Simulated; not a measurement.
# Magnetic state of hypothetical MgCr2Si2 from several starts, part 2 of 2

Does hypothetical MgCr2Si2 prefer parallel or opposed moments?

Plane-wave spin-polarised DFT; first run at PBE; each input names its own settings.

So far: Starting point; Coarse relaxation; Relaxing the structure. The relaxed cell has a = 3.743, c = 10.592 Å (conventional setting).

### Step 4. Start 1: ferro ++

Level of this step: PBE; plane-wave spin-polarised DFT, collinear, default PAW files, self-consistent single point.

The first start has every moment pointing the same way.

input.yaml

```yaml
crystal:
  lattice:
    - [-1.87157099, 1.87157099, 5.29613213]
    - [1.87157099, -1.87157099, 5.29613213]
    - [1.87157099, 1.87157099, -5.29613213]
  atoms:
    - { symbol: Mg, position: [0.0, 0.0, 0.0] }
    - { symbol: Cr, position: [0.75, 0.25, 0.5], spin: 2.5 }
    - { symbol: Cr, position: [0.25, 0.75, 0.5], spin: 2.5 }
    - { symbol: Si, position: [0.61018324, 0.61018324, 0.0] }
    - { symbol: Si, position: [0.38981676, 0.38981676, 0.0] }
magnetization:
  spin_polarized: true
kpoints:
  mp_grid: { grid: [16, 16, 16] }
hamiltonian:
  xc: pbe
scf:
  occupations: { method: fermi_dirac, width: 0.05 }
  lower_state_search: "off"
checkpoint:
  write: ground.run
  compress: false
  write_wavefunctions: false
  write_every: 100000
output:
  write_density: true
  write_potential: true
  elf: true
  volumetric_format: npy
```

Run with:

```console
> dft run input.yaml --threads 2 --pin off --max-ram 5120MiB --backend cpu --events-out ev --progress --plain --runs-dir out
```

Numbers of over 12 decimals in the logs are rounded to 6 here.

Output:

```text
[...]
Crystal: 5 atoms, lattice volume = 74.205 Å³
Basis set: ecut = 420 eV, 1453 PW (Γ)
Bands: 31, of which v1, the nominal top of the filled ones, is band 23 counted from 1 (22 counted from 0)
Symmetry: 16 space group operations
[...]
k-points: 349 of 4096
[...]
Starting moments: Σ|m| = 5 μB on 2 of 5 sites
[...]
SCF iter   1: F=—  HF=-9955.968446 eV  |F-HF|=—  |Δ(HF+E_count)|=         —  Δρ=1.96e-1 (↑1.96e-1 ↓3.95e-2)  dr2=3.82e1  dr2_m=6.13e0  M=1.694 μB ∫|m|=2.136 μB  β_m=0.30  ethr=3.10e-3  ⟨swp⟩=5.8  Hψ=97825  notcnv=0
[...]
SCF iter  19: F=-9951.071362 eV  HF=-9951.071362 eV  |F-HF|=4.15e-10  |Δ(HF+E_count)|=   5.30e-9  Δρ=1.22e-6 (↑1.22e-6 ↓4.36e-7)  dr2=8.36e-10  dr2_m=3.73e-10  M=0.702 μB ∫|m|=0.863 μB  ethr=4.75e-11  ⟨swp⟩=1.0  Hψ=53217  notcnv=0
SCF 1 converged in 19 iterations: F = -9951.071362 eV  dr2 = 8.36e-10
[...]
SCF converged after 19 iterations
Magnetization: 0.7022 μB (23.3511 up, 22.6489 down)
Absolute magnetization: 0.8634 μB (∫|ρ↑−ρ↓|, with the PAW one-centre terms)
[...]
Per-site moments (μB) at R_I (Å): [(-0.011534, 1.193235), (0.349751, 0.984491), (0.349751, 0.984491), (-0.011869, 0.962849), (-0.011869, 0.962849)]
Free energy (F): -9951.071362 eV
[...]
Internal energy: -9951.042958 eV  (E = F + TS)
E sigma→0 (E₀):  -9951.057160 eV
Entropy (-TS):   -0.028404 eV (-5.681 meV/atom)
Fermi energy:    11.627717 eV
[...]
--- Band table (eV; the first three rows and the last of 698) ---
  k-point 0 ↑: bands = [... 19 lower, 10.7790, 11.2520, 11.2520, 11.3970, 12.6989, 13.1628, 13.1628, 13.5982, ... 4 higher]
  k-point 1 ↑: bands = [... 19 lower, 10.7826, 10.9574, 11.1990, 11.5324, 12.6168, 12.8916, 13.0469, 13.0560, ... 4 higher]
  k-point 2 ↑: bands = [... 19 lower, 10.4382, 10.7710, 11.0580, 11.5872, 12.3033, 12.4803, 12.5744, 12.7596, ... 4 higher]
  k-point 348 ↓: bands = [... 19 lower, 10.2289, 10.2289, 11.2836, 11.3513, 12.5540, 12.5540, 13.2669, 14.0369, ... 4 higher]
```

Wall time 99 s (2 threads of Arm Neoverse V2, shared host); peak memory 1.2 GiB; 3.2 min of CPU time.

Site moment by atom:

| atom | site moment (μB) |
| --- | --- |
| Mg1 | -0.012 |
| Cr2 | 0.350 |
| Cr3 | 0.350 |
| Si4 | -0.012 |
| Si5 | -0.012 |

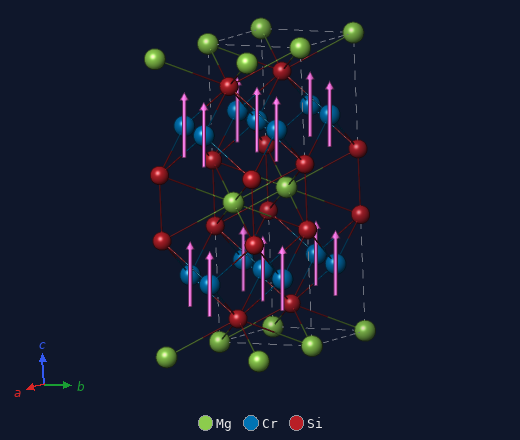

Site moment as arrows, the longest 0.350 μB. Up and down stand for the sign. Arrows give size and sign along the axis of quantisation, drawn up and down the page. 2×1×1 conventional cells are drawn. Some periodic images of atoms are drawn too.

The run ends ferromagnetic, with moments up to 0.350 μB.

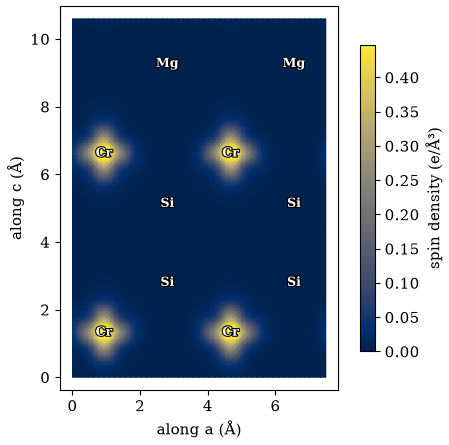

Spin density in the ac plane of the conventional cell at fractional y = 0.000, with atoms of Mg and Cr and Si within 0.2 Å of it. The map starts off the cell's origin, so that atoms lie inside it.

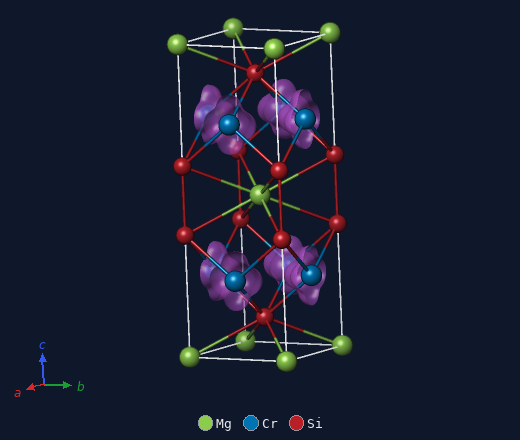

Surface of spin density = 0.034 e/Å³, which holds about 70 % of the integral of its size.

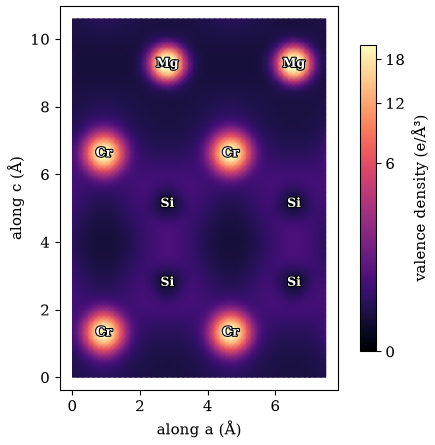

Valence density in the ac plane of the conventional cell at fractional y = 0.000, with atoms of Mg and Cr and Si within 0.2 Å of it. It is the smooth field of the valence electrons, not physical close to the nuclei. The map starts off the cell's origin, so that atoms lie inside it. The colour scale is stretched toward low values.

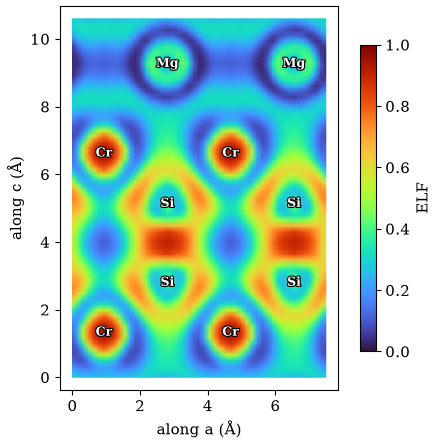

ELF in the ac plane of the conventional cell at fractional y = 0.000, with atoms of Mg and Cr and Si within 0.2 Å of it. It is the smooth field of the valence electrons, not physical close to the nuclei. The map starts off the cell's origin, so that atoms lie inside it.

### Step 5. Order 2, typed as antiferro q=(1/2,1/2,1/2) +−+−

Wavevectors q are in fractions of the reciprocal vectors of the first cell as typed.

Opposed moments come next; the k mesh has the same density, so that energies compare.

This order needs a doubled cell of 10 atoms.

input.yaml, the sections that differ from step 4:

```yaml
crystal:
  lattice:
    - [-3.74314198, 3.74314198, 10.59226426]
    - [0.0, 0.0, 10.59226426]
    - [0.0, 3.74314198, 0.0]
  atoms:
    - { symbol: Mg, position: [0.0, 0.0, 0.0] }
    - { symbol: Mg, position: [0.5, 0.0, 0.0] }
    - { symbol: Cr, position: [0.0, 0.25, 0.5], spin: 2.5 }
    - { symbol: Cr, position: [0.5, 0.25, 0.5], spin: -2.5 }
    - { symbol: Cr, position: [0.5, 0.75, 0.5], spin: 2.5 }
    - { symbol: Cr, position: [0.0, 0.75, 0.5], spin: -2.5 }
    - { symbol: Si, position: [0.0, 0.61018324, 0.0] }
    - { symbol: Si, position: [0.5, 0.61018324, 0.0] }
    - { symbol: Si, position: [0.0, 0.38981676, 0.0] }
    - { symbol: Si, position: [0.5, 0.38981676, 0.0] }
kpoints:
  mp_grid: { grid: [8, 16, 16] }
# magnetization, hamiltonian, scf, checkpoint: as in step 4
# output: removed
```

Output:

```text
[...]
Crystal: 10 atoms, lattice volume = 148.409 Å³
Basis set: ecut = 420 eV, 2923 PW (Γ)
Bands: 62, of which v1, the nominal top of the filled ones, is band 46 counted from 1 (45 counted from 0)
Symmetry: 16 space group operations
[...]
k-points: 205 of 2048
[...]
Starting moments: Σ|m| = 10 μB on 4 of 10 sites
Starting magnetic order: antiferromagnet; a translation exchanges its spin sublattices: spin-degenerate at every k-point
[...]
SCF iter   1: F=—  HF=-19912.012436 eV  |F-HF|=—  |Δ(HF+E_count)|=         —  Δρ=1.39e-1 (↑1.39e-1 ↓1.39e-1)  dr2=7.37e1  dr2_m=1.16e1  M=0.000 μB ∫|m|=4.438 μB  β_m=0.30  ethr=3.10e-3  ⟨swp⟩=6.0  Hψ=55423  notcnv=0  defer=125
[...]
SCF iter  17: F=-19902.153071 eV  HF=-19902.153071 eV  |F-HF|=3.91e-9  |Δ(HF+E_count)|=   4.10e-9  Δρ=6.84e-7 (↑6.84e-7 ↓6.84e-7)  dr2=4.80e-9  dr2_m=2.67e-11  M=0.000 μB ∫|m|=2.164 μB  ethr=9.01e-11  ⟨swp⟩=1.0  Hψ=27758  notcnv=0
SCF 1 converged in 17 iterations: F = -19902.153071 eV  dr2 = 4.80e-9
[...]
SCF converged after 17 iterations
Magnetization: 0.0000 μB (46.0000 up, 46.0000 down)
Absolute magnetization: 2.1655 μB (∫|ρ↑−ρ↓|, with the PAW one-centre terms)
[...]
Per-site moments (μB) at R_I (Å): [(-9.388317700590766e-18, 1.193235), (9.255387599939123e-18, 1.193235), (0.446223, 0.984491), (-0.446223, 0.984491), (0.446223, 0.984491), (-0.446223, 0.984491), (0.00754234, 0.962849), (-0.00754234, 0.962849), (-0.00754234, 0.962849), (0.00754234, 0.962849)]
Free energy (F): -19902.153071 eV
[...]
Internal energy: -19902.096378 eV  (E = F + TS)
E sigma→0 (E₀):  -19902.124725 eV
Entropy (-TS):   -0.056693 eV (-5.669 meV/atom)
Fermi energy:    11.617092 eV
[...]
```

Elapsed: 1.8 min, on 2 threads; peak memory 2 GiB.

Site moment by atom:

| atom | site moment (μB) |
| --- | --- |
| Mg1 | 0.000 |
| Mg2 | 0.000 |
| Cr3 | 0.446 |
| Cr4 | -0.446 |
| Cr5 | 0.446 |
| Cr6 | -0.446 |
| Si7 | 0.008 |
| Si8 | -0.008 |
| Si9 | -0.008 |
| Si10 | 0.008 |

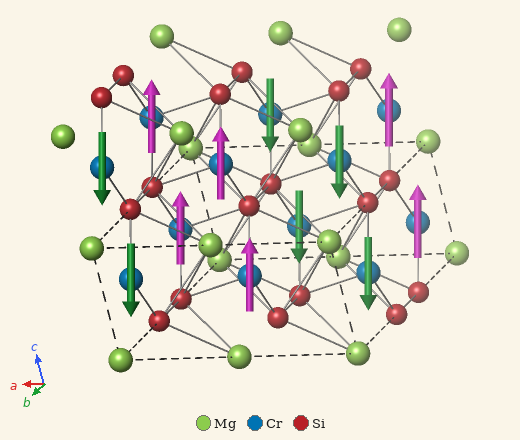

Site moment as arrows, the longest 0.446 μB. Up and down stand for the sign. Arrows give size and sign along the axis of quantisation, drawn up and down the page. The two directions have two colours. Bonds to atoms that aren't drawn are left out. 1×1×2 cells are drawn. Some periodic images of atoms are drawn too.

The run ends antiferromagnetic, with moments up to 0.446 μB, 1.03 meV an atom below the first run in free energy.

### Step 6. Order 3, typed as antiferro q=(0,0,1/2) +−+−

The density is converged from the given moments; the state reached depends on that start.

The cell is doubled to 10 atoms to hold this order.

This run holds the same structure in another cell (a 11.841 → 5.921 Å, b 10.592 → 5.921 Å, c 3.743 → 11.841 Å, α 90.0 → 143.1°, β 71.6 → 143.1°, γ 26.6 → 53.1°).

input.yaml, the sections that differ from step 5:

```yaml
crystal:
  lattice:
    - [-1.87157099, 1.87157099, 5.29613213]
    - [1.87157099, -1.87157099, 5.29613213]
    - [3.74314198, 3.74314198, -10.59226426]
  atoms:
    - { symbol: Mg, position: [0.0, 0.0, 0.0] }
    - { symbol: Mg, position: [0.0, 0.0, 0.5] }
    - { symbol: Cr, position: [0.75, 0.25, 0.25], spin: 2.5 }
    - { symbol: Cr, position: [0.75, 0.25, 0.75], spin: -2.5 }
    - { symbol: Cr, position: [0.25, 0.75, 0.25], spin: 2.5 }
    - { symbol: Cr, position: [0.25, 0.75, 0.75], spin: -2.5 }
    - { symbol: Si, position: [0.61018324, 0.61018324, 0.0] }
    - { symbol: Si, position: [0.61018324, 0.61018324, 0.5] }
    - { symbol: Si, position: [0.38981676, 0.38981676, 0.0] }
    - { symbol: Si, position: [0.38981676, 0.38981676, 0.5] }
kpoints:
  mp_grid: { grid: [16, 16, 8] }
# magnetization, hamiltonian, scf, checkpoint: as in step 5
```

Output:

```text
[...]
Crystal: 10 atoms, lattice volume = 148.409 Å³
Basis set: ecut = 420 eV, 2917 PW (Γ), FFT grids on a1+a2+a3, a2, −a1+a2
Bands: 62, of which v1, the nominal top of the filled ones, is band 46 counted from 1 (45 counted from 0)
Symmetry: 8 space group operations
[...]
k-points: 333 of 2048
[...]
Starting moments: Σ|m| = 10 μB on 4 of 10 sites
[...]
Free energy (F): -19902.116865 eV
[...]
Internal energy: -19902.036868 eV  (E = F + TS)
E sigma→0 (E₀):  -19902.076867 eV
Entropy (-TS):   -0.079997 eV (-8.000 meV/atom)
Fermi energy:    11.681174 eV
[...]
[key lines of the parts left out:]
SCF converged after 23 iterations
Magnetization: 0.0000 μB (46.0000 up, 46.0000 down)
```

It took 3.8 min on 2 threads; peak memory 2.9 GiB; 7.6 min of CPU time.

The site moment vanishes on all atoms.

The run ends non-magnetic by the rule used here (no moment over 0.15 μB; the largest is 0.000), 2.59 meV an atom above the first run in free energy.

### Step 7. Order 4, typed as antiferro q=(0,0,1/2) +−−+

The density is converged from the given moments; the state reached depends on that start.

This order needs a doubled cell of 10 atoms.

input.yaml: that of step 6 with these lines changed.

```diff
@@ -10,4 +10,4 @@
     - { symbol: Cr, position: [0.75, 0.25, 0.75], spin: -2.5 }
-    - { symbol: Cr, position: [0.25, 0.75, 0.25], spin: 2.5 }
-    - { symbol: Cr, position: [0.25, 0.75, 0.75], spin: -2.5 }
+    - { symbol: Cr, position: [0.25, 0.75, 0.25], spin: -2.5 }
+    - { symbol: Cr, position: [0.25, 0.75, 0.75], spin: 2.5 }
     - { symbol: Si, position: [0.61018324, 0.61018324, 0.0] }
```

Output:

```text
[...]
Crystal: 10 atoms, lattice volume = 148.409 Å³
Basis set: ecut = 420 eV, 2917 PW (Γ), FFT grids on a1+a2+a3, a2, −a1+a2
Bands: 62, of which v1, the nominal top of the filled ones, is band 46 counted from 1 (45 counted from 0)
Symmetry: 8 space group operations
[...]
k-points: 333 of 2048
[...]
Starting moments: Σ|m| = 10 μB on 4 of 10 sites
[...]
Free energy (F): -19902.116865 eV
[...]
Internal energy: -19902.036868 eV  (E = F + TS)
E sigma→0 (E₀):  -19902.076867 eV
Entropy (-TS):   -0.079997 eV (-8.000 meV/atom)
Fermi energy:    11.681182 eV
[...]
[key lines of the parts left out:]
SCF converged after 21 iterations
Magnetization: 0.0000 μB (46.0000 up, 46.0000 down)
```

It took 3.2 min on 2 threads; peak memory 2.9 GiB; 6.4 min of CPU time.

The run ends non-magnetic by the rule used here (no moment over 0.15 μB; the largest is 0.000), 2.59 meV an atom above the first run in free energy.

### Step 8. The states side by side

Lowest of the starts tried; no proof of the ground state; «order kept» is no where a typed moment turned over or fell under 0.15 μB. Ranking, by row:

| typed order | final state | order kept | energy over the lowest (meV an atom) | energy (meV a magnetic atom) | largest moment (μB) | net moment (μB a cell) | atoms |
| --- | --- | --- | --- | --- | --- | --- | --- |
| antiferro q=(1/2,1/2,1/2) +-+- | antiferromagnetic | yes | 0 | 0 | 0.446 | 0 | 10 |
| ferro ++ | ferromagnetic | yes | 1.035 | 2.587 | 0.35 | 0.702 | 5 |
| antiferro q=(0,0,1/2) +--+ | non-magnetic | no | 3.621 | 9.052 | 0 | 0 | 10 |
| antiferro q=(0,0,1/2) +-+- | non-magnetic | no | 3.621 | 9.052 | 0 | 0 | 10 |

### Step 9. Outcome

```yaml
lowest_state_found: antiferromagnetic (typed antiferro q=(1/2,1/2,1/2) +−+−)
largest_site_moment_in_that_state: 0.446 μB
net_moment_a_cell_in_that_state: 0 μB
next_state: ferromagnetic, 2.59 meV a magnetic atom higher
```

**Reading.** Of the runs that finished, the antiferromagnetic state from the start «antiferro q=(1/2,1/2,1/2) +−+−» lies lowest, with moments up to 0.446 μB, 2.6 meV a magnetic atom below the next, a ferromagnetic state. 2 of 4 starts lost or turned typed moments, so their energies belong to the state reached, not the one typed. Over both relaxations the volume changed by +7.8 %. The shortest Cr–Cr distance went from 2.69 to 2.65 Å.

Caveats: Only free energies at a smearing of 0.05 eV are compared; with states at the Fermi level the differences shift at zero width. Only the starts of this study were tried, which is no proof of the ground state: further patterns and wavevectors are not in the ranking. The program's own search for lower states was off in the run that this rests on. The compound is invented; its stability against other structures was not tested.

[Logs and program files are shortened in this print: banners, set-up blocks, solver, clock and traceback lines can be left out without a mark of their own.]

[Logs are printed without paths, hosts, clocks, repeated set-up lines and the standing remarks that a program may print on its own settings, such as how far it seeks lower states.]

[Hosts, paths, dates, database ids (printed as entryN), source tags and the programs' standing remarks are cut or masked in the printed files.]

[Where a cell is said to come from a database of computed structures, the database is the Materials Project.]
